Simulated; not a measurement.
# How ZnO expands on heating

Zincite (ZnO), hexagonal, space group P6₃mc (No. 186), a = 3.187 Å and c = 5.153 Å. Computed with LDA phonons from the program in the quasi-harmonic approximation.

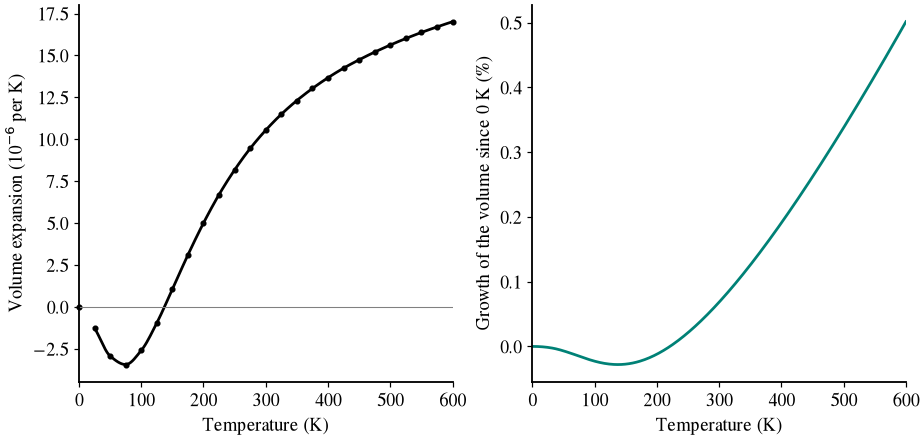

At 300 K the volume grows by 10.5 × 10⁻⁶ per kelvin. Below about 140 K the coefficient is negative: there the crystal contracts as it warms. From 0 to 600 K the volume grows by 0.50 % in all. The quasi-harmonic approximation behind this lets the phonons depend on the volume and on nothing else, which fails near melting.

Cost of the run (DFPT phonons, LDA, ZnO, 4 atoms, k-mesh 9×9×6, cutoff 420 eV, q-mesh 3×3×2): 4 min of wall time on 4 threads of Arm Neoverse V2, shared host.
